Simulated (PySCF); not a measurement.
# Boron monofluoride (BF): geometry, NMR shifts, spin-spin couplings, electronic excitations and core binding energies

What NMR shifts, spin-spin couplings, electronic excitations and core binding energies should Boron monofluoride (BF) (`[B]F`) show?

Programs: PySCF 2.14.0, with density-fitted response routines of our own. Each step states its level of theory. These are calculated values for one molecule in the gas phase, unless marked as measured. Atoms are numbered from 0 throughout.

### 1 The molecule as given

2 atoms, charge 0, multiplicity 1; geometry from: GFN2-xTB.

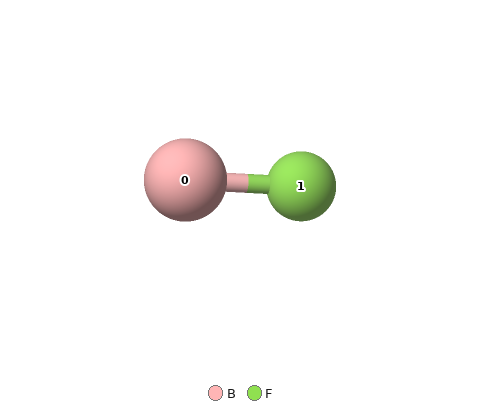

As it starts; boron pink, fluorine green, atoms numbered; sticks join atoms by distance.

### 2 Optimising the geometry at PBE0-D3(BJ)/def2-SVP

The job: settings as JSON, then the geometry in Å.

```
{"job": {"xc": "PBE0", "basis": "def2-SVP", "d3": "d3bj", "grid": 1, "kind": "geom"}, "charge": 0, "multiplicity": 1}
B      0.624750    -0.005020    -0.006600
F     -0.619230     0.007560    -0.021700
```

**Question.** This job is followed by: GIAO PBE0/pcSseg-1 NMR shielding, non-relativistic, gas phase; B3LYP/pcJ-1 indirect spin-spin coupling, non-relativistic, gas phase; TDDFT CAM-B3LYP/def2-SVPD, vertical, gas phase, core orbitals frozen in the response; GIAO B3LYP/pcSseg-2 NMR shielding, non-relativistic, gas phase; delta-SCF UKS SCAN, pcX-2 on the ionised atom, pcseg-1 elsewhere, spin-free X2C. Predict these results of the whole session: point group; rotational constants (main isotopes); 11B shifts against BF3·OEt2 (PBE0/pcSseg-1); 19F shifts against CFCl3 (PBE0/pcSseg-1); largest coupling of the table (B3LYP/pcJ-1); lowest singlet (CAM-B3LYP/def2-SVPD); brightest single state of those computed; lowest triplet; vertical ionisation energy (ΔSCF); B1s binding energies, SCAN/pcX-2; F1s binding energies, SCAN/pcX-2; range of the shift of F1.

As calculated:

| quantity | value |
| --- | --- |
| point group | C∞v |
| rotational constants (main isotopes) | 45.45, 45.45 GHz |
| 11B shifts against BF3·OEt2 (PBE0/pcSseg-1) | 29.8 ppm |
| 19F shifts against CFCl3 (PBE0/pcSseg-1) | 102.7 ppm |
| largest coupling of the table (B3LYP/pcJ-1) | 1J(B,F) B0–F1, -394.3 Hz |
| lowest singlet (CAM-B3LYP/def2-SVPD) | 6.21 eV (200 nm), f = 0.221 |
| brightest single state of those computed | state 4, 9.52 eV, f = 0.356 |
| lowest triplet | 3.26 eV |
| vertical ionisation energy (ΔSCF) | 11.12 eV |
| B1s binding energies, SCAN/pcX-2 | B0 201.15 eV |
| F1s binding energies, SCAN/pcX-2 | F1 695.90 eV |
| range of the shift of F1 | 82.6 to 102.7 ppm |

Relaxing lowered the energy by 0.010 eV in 3 steps; the close pair that moved most is B0–F1, from 1.244 to 1.263 Å. At PBE0/pcSseg-1: Shielding is most anisotropic at F1 (span 613 ppm, paramagnetic term -396 ppm). In the run at B3LYP/pcJ-1, the largest coupling of the table is B0–F1, -394.3 Hz, of which the Fermi-contact term gives -281.7 Hz. The lowest computed singlet (6.21 eV, vertical) stands against 6.34 eV for the lowest singlet in the measured list, an adiabatic value that should lie below a vertical one; the two are paired by order alone, not by symmetry. The lowest computed triplet (3.26 eV, vertical) stands against 3.61 eV for the lowest triplet in the measured list, an adiabatic value that should lie below a vertical one; the two are paired by order alone, not by symmetry. The first singlet state (HOMO→LUMO 0.97) lies at 6.21 eV and is bright; of the 10 states computed, the strongest absorption comes from states 1 to 2 together at 6.21 eV. The lowest triplet lies 2.95 eV below the lowest singlet (triplets in Tamm-Dancoff, singlets in full TDDFT). At CAM-B3LYP/def2-SVPD, the highest states lie near or above the ionisation energy, where they hang on the basis. The orbital energy would give 9.47 eV for ionisation, ΔSCF gives 11.12 eV. The dipole moment, 0.98 D, compares with 0.50 D measured. Across the 2 runs the shift of F1 moves most, between 82.6 (B3LYP/pcSseg-2) and 102.7 ppm (PBE0/pcSseg-1). Part of that comes from the computed reference.

**Sources of the measured values.**

NIST CCCBDB Release 22 (SRD 101), experimental dipoles reports, for the gas: dipole moment 0.5 D.

Huber, Herzberg, Constants of Diatomic Molecules, NIST Chemistry WebBook reports, for the gas: excitation to a 3Pir 3.6134 eV; excitation to A 1Pi 6.3427 eV; excitation to b 3Sigma+ 7.5674 eV; excitation to B 1Sigma+ (3ssigma) 8.1029 eV; excitation to c 3Sigma+ 8.3125 eV; excitation to C 1Sigma+ (3psigma) 8.5587 eV; excitation to d 3Pi 8.767 eV; excitation to D 1Pi (3ppi) 8.9448 eV.

Cost: 6 timed runs behind this (inputs of 2 atoms) needed 0.4 to 1 s of wall time each (median 0.7 s), on one thread (processor not recorded). Of these: B3LYP/pcJ-1 indirect spin-spin coupling, 0.4 s; B3LYP/pcSseg-2 NMR shielding, 0.6 s; PBE0-D3(BJ)/def2-SVP geometry optimisation, 0.7 s; PBE0/pcSseg-1 NMR shielding, 0.7 s; TDDFT CAM-B3LYP/def2-SVPD, 1 s. Each time covers all that its run computed.
